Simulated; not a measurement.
## Geometry relaxation of Zn15CuO16 (charge +1) (part 1 of 3)

- system: Zn15CuO16 (defect cell, 32 atoms in the cell, total charge +1)
- method: DFT PBE, scalar-relativistic, plane waves, PAW, spin-polarised

The structure derives from a Materials Project entry. It belongs to a series of runs on one base structure; here: Cu on a Zn site (g), charge +1, atoms relaxed at the host's cell, started again with a moment of 4 μB. Figures and captions count atoms from 1; the log counts them from 0 in places.

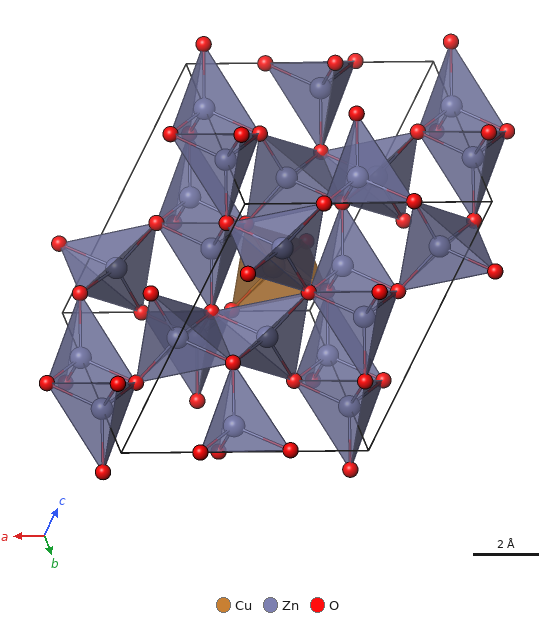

**Figure 1.** The structure as given in the input (polyhedral view of the cell of the calculation, seen at an oblique angle; polyhedra are completed across the faces of the cell). An atom can appear more than once, as a periodic image.

### The input
```yaml
crystal:
  lattice:
    - [5.6084659216, 5.6084659216, 0.0]
    - [5.6084659216, -5.6084659216, 0.0]
    - [-5.6084659216, 0.0, -6.5582403426]
  atoms:
    - { symbol: Cu, position: [0.3001209226, 0.125, 0.25], spin: 4.0 }
    - { symbol: Zn, position: [0.057155193, 0.8751409363, 0.7502818725] }
    - { symbol: Zn, position: [0.8077914122, 0.625, 0.25] }
    - { symbol: Zn, position: [0.5568733205, 0.3748590637, 0.7497181275] }
    - { symbol: Zn, position: [0.9366400842, 0.125, 0.25] }
    - { symbol: Zn, position: [0.6924804851, 0.8745998902, 0.7491997803] }
    - { symbol: Zn, position: [0.4450842182, 0.625, 0.25] }
    - { symbol: Zn, position: [0.1932807048, 0.3754001098, 0.7508002197] }
    - { symbol: Zn, position: [0.7495340793, 0.4324051376, 0.4992306241] }
    - { symbol: Zn, position: [0.5003034552, 0.1831745135, 0.0007693759] }
    - { symbol: Zn, position: [0.2527998701, 0.9325757147, 0.501663346] }
    - { symbol: Zn, position: [0.0011365241, 0.6809123687, -0.001663346] }
    - { symbol: Zn, position: [0.7495340793, 0.0668254865, 0.4992306241] }
    - { symbol: Zn, position: [0.5003034552, 0.8175948624, 0.0007693759] }
    - { symbol: Zn, position: [0.2527998701, 0.5690876313, 0.501663346] }
    - { symbol: Zn, position: [0.0011365241, 0.3174242853, -0.001663346] }
    - { symbol: O, position: [0.6269147544, 0.4436530103, 0.25] }
    - { symbol: O, position: [0.3755986749, 0.1938665899, 0.7500187603] }
    - { symbol: O, position: [0.1258941215, 0.9480525622, 0.25] }
    - { symbol: O, position: [0.8755799145, 0.6938478296, 0.7499812397] }
    - { symbol: O, position: [0.6269147544, 0.8063469897, 0.25] }
    - { symbol: O, position: [0.3755986749, 0.5561521704, 0.7500187603] }
    - { symbol: O, position: [0.1258941215, 0.3019474378, 0.25] }
    - { symbol: O, position: [0.8755799145, 0.0561334101, 0.7499812397] }
    - { symbol: O, position: [0.9300747491, 0.2506836473, 0.5013672946] }
    - { symbol: O, position: [0.6787074545, -0.0006836473, -0.0013672946] }
    - { symbol: O, position: [0.4309419711, 0.7493583437, 0.4987166874] }
    - { symbol: O, position: [0.1822252837, 0.5006416563, 0.0012833126] }
    - { symbol: O, position: [0.5625670036, 0.2467804917, 0.4935609834] }
    - { symbol: O, position: [0.3190060202, 0.0032195083, 0.0064390166] }
    - { symbol: O, position: [0.0711923404, 0.7504281459, 0.5008562918] }
    - { symbol: O, position: [0.8203360486, 0.4995718541, -0.0008562918] }
  host:
    lattice:
      - [5.6084659216, 0.0, 0.0]
      - [0.0, 5.6084659216, 0.0]
      - [0.0, 0.0, 3.2791201713]
    atoms:
      - { symbol: Zn, position: [0.1816771469, 0.1816771469, 0.5] }
      - { symbol: Zn, position: [0.8183228531, 0.8183228531, 0.5] }
      - { symbol: Zn, position: [0.6816771469, 0.3183228531, 0.0] }
      - { symbol: Zn, position: [0.3183228531, 0.6816771469, 0.0] }
      - { symbol: O, position: [0.8184281469, 0.1815718531, 0.5] }
      - { symbol: O, position: [0.1815718531, 0.8184281469, 0.5] }
      - { symbol: O, position: [0.6815718531, 0.6815718531, 0.0] }
      - { symbol: O, position: [0.3184281469, 0.3184281469, 0.0] }
total_charge: 1
basis:
  ecutwfc: 420
  xc_grid: 2
kpoints:
  mp_grid: { grid: [2, 2, 2], shift: [0.0, 0.0, 0.0] }
hamiltonian:
  xc: pbe
scf:
  occupations: { method: gaussian, width: 0.01 }
output:
  forces: true
  stress: false
  eigenvalues: true
  populations: true
  charged_corrections:
    defect_position: [0.30667715, 0.125, 0.25]
    epsilon: [[10.5734, 0.0, 0.0], [0.0, 10.5734, 0.0], [0.0, 0.0, 9.4013]]
  write_density: true
  write_potential: true
  elf: true
  volumetric_format: npy
magnetization:
  spin_polarized: true
relax:
  adjacent_minimum: "off"
  f_tol: 0.025
  max_steps: 45
```

Machine: 4 threads of Intel Xeon @ 2.50GHz (Skylake/Cascade Lake), 32 GiB of memory available, shared host.

Command:
```bash
dft run input.yaml --threads 4 --pin off --max-ram 10240MiB --backend cpu --events-out ev --progress --plain --runs-dir out
```

### Log
```
Engine: dft, x86_64-unknown-linux-gnu
Pseudopotentials: kind: paw
Pseudopotential: Cu, paw, valence charge 19, recommended cutoff 420 eV (normal), Cu.paw
Pseudopotential: Zn, paw, valence charge 12, recommended cutoff 420 eV (normal), Zn.paw
Pseudopotential: O, paw, valence charge 6, recommended cutoff 420 eV (normal), O.paw
Functional definition: PBE
  parameter kappa = 0.804
  parameter beta = 0.06672455060314922
  exchange = pbe_x(kappa = kappa, mu = beta*pi^2/3)
  correlation = pbe_c(beta = beta)
Crystal: 32 atoms, lattice volume = 412.577 Å³
Basis set: ecut = 420 eV, 8089 PW (Γ), exchange–correlation on 108×108×120 points (8 copies of the dense FFT grid, shifted against one another)
Bands: 181, of which v1, the nominal top of the filled ones, is band 147 counted from 1 (146 counted from 0)
Symmetry: 4 space group operations
Space group: Imm2 (ITA 44), of the structure as read, at distance tolerance 7.4e-5 Å
Magnetic group: BNS 44.229 (UNI 327), of the structure as read, at distance tolerance 7.4e-5 Å
k-points: 5 of 8
Non-local potential: Cu, projectors of the file, l = 0: 3, l = 1: 2, l = 2: 3, l = 3: 1
Non-local potential: Zn, projectors of the file, l = 0: 2, l = 1: 2, l = 2: 3, l = 3: 1
Non-local potential: O, projectors of the file, l = 0: 2, l = 1: 2, l = 2: 1
PAW form: soft (Blöchl's): semilocal exchange-correlation on the pseudo side does not see the compensation charge
PAW one-centre angular grid: Cu, 590 points (default); XC on 64 Gauss nodes
PAW one-centre angular grid: Zn, 590 points (default); XC on 64 Gauss nodes
PAW one-centre angular grid: O, 110 points (default); XC on 64 Gauss nodes
Initial density: superposition of atomic densities (chi_scale 0.1, normalization cell, long waves kept (reshape's long-wave potential 0.05 eV rms))
Starting moments: Σ|m| = 4 μB on 1 of 32 sites
Initial wavefunctions: pseudopotential atomic-orbital guess
Functional: x = pbe(κ = 0.804, μ = 0.2195149727645171), c = pbe(β = 0.06672455060314922)
SCF iter   1: F=—  HF=-65506.735324 eV  |F-HF|=—  |Δ(HF+E_count)|=         —  Δρ=9.06e-2 (↑9.06e-2 ↓6.80e-2)  dr2=3.28e1  dr2_m=1.21e1  M=2.078 μB ∫|m|=2.101 μB  β_m=0.30  ethr=3.10e-3  ⟨swp⟩=6.0  Hψ=6585  notcnv=0  defer=6
preconditioner: auto → Kerker (q_TF=auto, 2.578 Å⁻¹)  [metal: Δε(μ)=0.008 eV  Ē_g=13.693 eV  σ=0.010 eV  W_gap=0.43  n_scr=128 (ndim 8)  ℏωp=30.9 eV  f_vac=0.016  D(μ)=24.01/eV (n_scr^D=238)]
spin=Collinear: Kerker preconditioning applied to the charge; magnetization (m = ρ↑ − ρ↓) channel mixes plain (no charge-response kernel on spin).
SCF iter   2: F=—  HF=-65501.167325 eV  |F-HF|=—  |Δ(HF+E_count)|=    5.57e0  Δρ=6.96e-2 (↑5.76e-2 ↓6.96e-2)  dr2=1.03e1  dr2_m=1.18e1  M=2.000 μB ∫|m|=2.016 μB  β_m=0.30  ethr=3.10e-3  ⟨swp⟩=2.5  Hψ=3449  notcnv=0  defer=260
preconditioner: auto → Resta (q_TF=auto, 2.578 Å⁻¹)  ε∞=6.6  [insulator: Δε(μ)=0.067 eV  Ē_g=13.069 eV  σ=0.010 eV  W_gap=1.00  n_scr=128 (ndim 8)  ℏωp=30.9 eV  f_vac=0.016  D(μ)=0.00/eV (n_scr^D=0)  ε∞_Penn≈6.6]
spin=Collinear: Resta preconditioning applied to the charge; magnetization (m = ρ↑ − ρ↓) channel mixes plain (no charge-response kernel on spin).
SCF iter   3: F=—  HF=-65499.565768 eV  |F-HF|=—  |Δ(HF+E_count)|=    1.60e0  Δρ=4.54e-2 (↑4.54e-2 ↓1.72e-2)  dr2=8.62e0  dr2_m=2.37e0  M=2.000 μB ∫|m|=2.054 μB  β_m=0.30  ethr=3.10e-3  ⟨swp⟩=2.5  Hψ=3633  notcnv=0  defer=273
SCF iter   4: F=—  HF=-65498.439111 eV  |F-HF|=—  |Δ(HF+E_count)|=    1.13e0  Δρ=3.12e-2 (↑3.12e-2 ↓3.02e-2)  dr2=7.61e-1  dr2_m=3.43e0  M=2.000 μB ∫|m|=2.032 μB  β_m=0.30  ethr=2.93e-3  ⟨swp⟩=2.0  Hψ=1996  notcnv=0  defer=273
SCF iter   5: F=—  HF=-65498.554052 eV  |F-HF|=—  |Δ(HF+E_count)|=   1.15e-1  Δρ=3.30e-2 (↑2.29e-2 ↓3.30e-2)  dr2=5.06e-1  dr2_m=2.90e0  M=1.750 μB ∫|m|=1.807 μB  β_m=0.30  ethr=2.59e-4  ⟨swp⟩=2.6  Hψ=3269  notcnv=0  defer=273
SCF iter   6: F=—  HF=-65498.772881 eV  |F-HF|=—  |Δ(HF+E_count)|=   2.19e-1  Δρ=2.38e-2 (↑1.66e-2 ↓2.38e-2)  dr2=3.40e-1  dr2_m=1.50e0  M=1.750 μB ∫|m|=1.816 μB  β_m=0.30  ethr=1.72e-4  ⟨swp⟩=2.7  Hψ=2619  notcnv=0  defer=273
SCF iter   7: F=—  HF=-65498.825368 eV  |F-HF|=—  |Δ(HF+E_count)|=   5.25e-2  Δρ=1.62e-2 (↑1.18e-2 ↓1.62e-2)  dr2=1.34e-1  dr2_m=7.34e-1  M=1.773 μB ∫|m|=1.844 μB  β_m=0.30  ethr=1.15e-4  ⟨swp⟩=2.0  Hψ=1873  notcnv=0  defer=273
SCF iter   8: F=—  HF=-65498.836390 eV  |F-HF|=—  |Δ(HF+E_count)|=   1.10e-2  Δρ=8.95e-3 (↑8.95e-3 ↓5.00e-3)  dr2=6.23e-2  dr2_m=1.78e-1  M=2.000 μB ∫|m|=2.068 μB  β_m=0.30  ethr=4.54e-5  ⟨swp⟩=2.2  Hψ=2816  notcnv=0  defer=273
SCF iter   9: F=—  HF=-65498.855273 eV  |F-HF|=—  |Δ(HF+E_count)|=   1.89e-2  Δρ=8.22e-3 (↑6.60e-3 ↓8.22e-3)  dr2=2.29e-2  dr2_m=2.06e-1  M=1.812 μB ∫|m|=1.900 μB  β_m=0.30  ethr=2.12e-5  ⟨swp⟩=2.4  Hψ=2229  notcnv=0  defer=273
SCF iter  10: F=—  HF=-65498.868100 eV  |F-HF|=—  |Δ(HF+E_count)|=   1.28e-2  Δρ=4.65e-3 (↑4.52e-3 ↓4.65e-3)  dr2=1.12e-3  dr2_m=7.91e-2  M=1.903 μB ∫|m|=1.990 μB  β_m=1.00  ethr=7.80e-6  ⟨swp⟩=2.7  Hψ=2501  notcnv=0  defer=273
SCF iter  11: F=—  HF=-65498.867500 eV  |F-HF|=—  |Δ(HF+E_count)|=   6.00e-4  Δρ=1.63e-3 (↑5.65e-4 ↓1.63e-3)  dr2=1.19e-2  dr2_m=2.90e-3  M=1.988 μB ∫|m|=2.092 μB  β_m=1.00  ethr=3.82e-7  ⟨swp⟩=2.0  Hψ=3262  notcnv=0  defer=273
SCF iter  12: F=—  HF=-65498.875499 eV  |F-HF|=—  |Δ(HF+E_count)|=   8.00e-3  Δρ=8.40e-4 (↑8.40e-4 ↓4.74e-4)  dr2=6.84e-3  dr2_m=2.30e-4  M=1.991 μB ∫|m|=2.106 μB  β_m=0.30  ethr=3.82e-7  ⟨swp⟩=2.0  Hψ=3017  notcnv=0  defer=273
SCF iter  13: F=—  HF=-65498.877652 eV  |F-HF|=—  |Δ(HF+E_count)|=   2.15e-3  Δρ=1.51e-3 (↑8.16e-4 ↓1.51e-3)  dr2=2.79e-3  dr2_m=4.87e-3  M=1.904 μB ∫|m|=2.027 μB  β_m=0.30  ethr=3.82e-7  ⟨swp⟩=2.1  Hψ=3070  notcnv=0  defer=273
SCF iter  14: F=—  HF=-65498.879447 eV  |F-HF|=—  |Δ(HF+E_count)|=   1.79e-3  Δρ=1.87e-3 (↑5.77e-4 ↓1.87e-3)  dr2=8.30e-3  dr2_m=5.38e-3  M=1.882 μB ∫|m|=2.006 μB  β_m=0.30  ethr=3.82e-7  ⟨swp⟩=2.1  Hψ=3003  notcnv=0  defer=273
SCF iter  15: F=—  HF=-65498.880101 eV  |F-HF|=—  |Δ(HF+E_count)|=   6.54e-4  Δρ=8.28e-4 (↑2.72e-4 ↓8.28e-4)  dr2=1.50e-3  dr2_m=1.10e-3  M=1.913 μB ∫|m|=2.034 μB  β_m=0.30  ethr=3.82e-7  ⟨swp⟩=2.0  Hψ=2595  notcnv=0  defer=273
Mixer restart at iter 15: flushing history
spin-set hold released at iteration 15 (site moments' squared step at or under half its running peak, from the soft ceiling on): the magnetisation degrees of freedom join the quasi-Newton model from the next iteration; the mixer history was flushed
SCF iter  16: F=—  HF=-65498.880605 eV  |F-HF|=—  |Δ(HF+E_count)|=   5.04e-4  Δρ=5.92e-4 (↑2.90e-4 ↓5.92e-4)  dr2=2.30e-3  dr2_m=2.21e-4  M=1.965 μB ∫|m|=2.084 μB  β_m=0.29  ethr=3.82e-7  ⟨swp⟩=2.0  Hψ=3012  notcnv=0  defer=273
SCF iter  17: F=—  HF=-65498.880876 eV  |F-HF|=—  |Δ(HF+E_count)|=   2.71e-4  Δρ=1.49e-3 (↑2.86e-4 ↓1.49e-3)  dr2=7.44e-3  dr2_m=2.64e-3  M=1.880 μB ∫|m|=2.005 μB  β_m=0.04  ethr=3.82e-7  ⟨swp⟩=2.0  Hψ=3072  notcnv=0  defer=273  recentre
SCF iter  18: F=—  HF=-65498.880590 eV  |F-HF|=—  |Δ(HF+E_count)|=   2.86e-4  Δρ=1.99e-4 (↑1.99e-4 ↓1.24e-4)  dr2=1.56e-4  dr2_m=5.51e-5  M=1.946 μB ∫|m|=2.067 μB  β_m=0.35  ethr=3.82e-7  ⟨swp⟩=2.0  Hψ=3017  notcnv=0  defer=273
SCF iter  19: F=—  HF=-65498.880813 eV  |F-HF|=—  |Δ(HF+E_count)|=   2.23e-4  Δρ=9.74e-5 (↑9.74e-5 ↓4.02e-5)  dr2=1.44e-5  dr2_m=1.47e-5  M=1.940 μB ∫|m|=2.065 μB  β_m=0.49  ethr=5.30e-8  ⟨swp⟩=2.0  Hψ=3125  notcnv=0  defer=273
SCF iter  20: F=—  HF=-65498.880863 eV  |F-HF|=—  |Δ(HF+E_count)|=   5.04e-5  Δρ=5.19e-5 (↑2.26e-5 ↓5.19e-5)  dr2=9.13e-6  dr2_m=3.54e-6  M=1.944 μB ∫|m|=2.070 μB  β_m=0.54  ethr=4.90e-9  ⟨swp⟩=16.9  Hψ=19389  notcnv=0
SCF iter  21: F=—  HF=-65498.880865 eV  |F-HF|=—  |Δ(HF+E_count)|=   1.31e-6  Δρ=6.85e-5 (↑1.74e-5 ↓6.85e-5)  dr2=1.90e-5  dr2_m=4.92e-6  M=1.945 μB ∫|m|=2.072 μB  β_m=0.71  ethr=3.11e-9  ⟨swp⟩=9.1  Hψ=12773  notcnv=0
SCF iter  22: F=-65498.880862 eV  HF=-65498.880864 eV  |F-HF|=1.81e-6  |Δ(HF+E_count)|=   5.25e-7  Δρ=1.94e-5 (↑6.17e-6 ↓1.94e-5)  dr2=1.79e-6  dr2_m=3.91e-7  M=1.944 μB ∫|m|=2.071 μB  ethr=3.11e-9  ⟨swp⟩=7.0  Hψ=11394  notcnv=0
SCF 1 converged in 22 iterations: F = -65498.880862 eV  dr2 = 1.79e-6
  greatest PAW one-centre occupation: 1.000 electrons in one spin orbital (limit 2), on the Cu atom at site 0 (counted from 0), in its partial waves of l = 0
relax step   1: F+E_penalty+E_count = -65498.88086223 eV  Δ(F+E_penalty+E_count) = +0.000e0 eV  max|allowed force component| = 8.480e-3 eV/Å  Δτ_max = 0.0000 Å  (22 SCF iters, dr2 threshold 1.56e-5 eV, accepted)
Initial density: handed on by an earlier stage of this run
Starting moments: Σ|m| = 4 μB on 1 of 32 sites; this step starts from the density that it was given
Initial wavefunctions: those handed on with the density
iter 1 solved again at ethr=6.07e-10 eV; its pass at ethr=3.10e-3 eV (dr2=1.79e-6 eV) is discarded
SCF iter   1: F=—  HF=-65498.880864 eV  |F-HF|=—  |Δ(HF+E_count)|=         —  Δρ=1.94e-5 (↑6.18e-6 ↓1.94e-5)  dr2=1.79e-6  dr2_m=3.91e-7  M=1.944 μB ∫|m|=2.071 μB  β_m=0.30  ethr=6.07e-10  ⟨swp⟩=1.0  Hψ=4260  notcnv=0
preconditioner: auto → Resta (q_TF=auto, 2.578 Å⁻¹)  ε∞=7.4  [insulator: Δε(μ)=0.014 eV  Ē_g=12.228 eV  σ=0.010 eV  W_gap=0.66  n_scr=128 (ndim 8)  ℏωp=30.9 eV  f_vac=0.088  D(μ)=12.02/eV (n_scr^D=88)  ε∞_Penn≈7.4]
spin=Collinear: Resta preconditioning applied to the charge; magnetization (m = ρ↑ − ρ↓) channel mixes plain (no charge-response kernel on spin).
SCF iter   2: F=—  HF=-65498.880864 eV  |F-HF|=—  |Δ(HF+E_count)|=   2.90e-7  Δρ=4.52e-5 (↑6.91e-6 ↓4.52e-5)  dr2=7.91e-6  dr2_m=1.98e-6  M=1.942 μB ∫|m|=2.069 μB  β_m=0.30  ethr=6.07e-10  ⟨swp⟩=2.0  Hψ=3007  notcnv=0
iter 3 did not close the SCF: its close was put off for a magnetic moment that had not settled (scf_convergence_deferred on its scf_iter line)
SCF iter   3: F=-65498.880864 eV  HF=-65498.880864 eV  |F-HF|=1.56e-8  |Δ(HF+E_count)|=   3.66e-7  Δρ=4.92e-6 (↑1.65e-6 ↓4.92e-6)  dr2=8.25e-8  dr2_m=2.98e-8  M=1.943 μB ∫|m|=2.070 μB  β_m=0.65  ethr=3.40e-11  ⟨swp⟩=6.4  Hψ=11569  notcnv=0
SCF iter   4: F=—  HF=-65498.880864 eV  |F-HF|=—  |Δ(HF+E_count)|=   4.44e-8  Δρ=7.87e-6 (↑1.51e-6 ↓7.87e-6)  dr2=2.84e-7  dr2_m=5.13e-8  M=1.943 μB ∫|m|=2.070 μB  β_m=0.54  ethr=2.81e-11  ⟨swp⟩=2.0  Hψ=3007  notcnv=0  recentre
SCF iter   5: F=-65498.880864 eV  HF=-65498.880864 eV  |F-HF|=7.64e-10  |Δ(HF+E_count)|=   1.92e-8  Δρ=1.33e-6 (↑4.12e-7 ↓1.33e-6)  dr2=4.60e-9  dr2_m=2.32e-9  M=1.943 μB ∫|m|=2.071 μB  ethr=2.81e-11  ⟨swp⟩=5.5  Hψ=10476  notcnv=0
SCF 2 converged in 5 iterations: F = -65498.880864 eV  dr2 = 4.60e-9
relax step   2: F+E_penalty+E_count = -65498.88086399 eV  Δ(F+E_penalty+E_count) = -1.761e-6 eV  max|allowed force component| = 9.133e-3 eV/Å  Δτ_max = 0.0000 Å  (5 SCF iters, accepted)
```

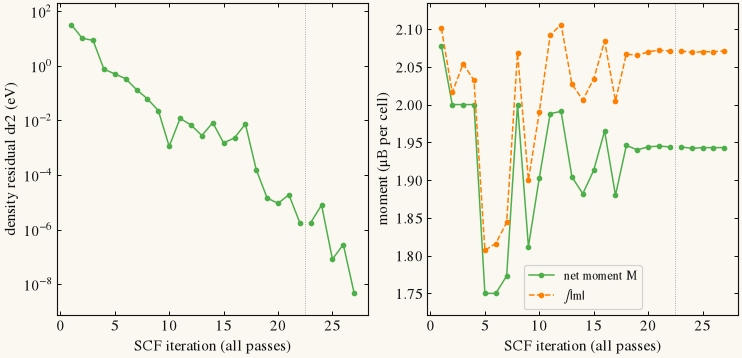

**Figure 2.** Convergence of the self-consistent field: density residual dr2 and magnetic moment against the SCF iteration. The dotted lines part the SCF passes of the relaxation: geometry steps, rejected trials and re-solves on a re-selected basis. The passes take 22 and 5 iterations. The net moment goes from 2.1 to 1.9 μB per cell.

Timing: the PBE relaxation behind this (32 atoms in its input) took 46 s (wall time) on 4 threads of Intel Xeon Platinum 8259CL (Skylake/Cascade Lake). The machine was shared, so the time is rough. The program was a development build.
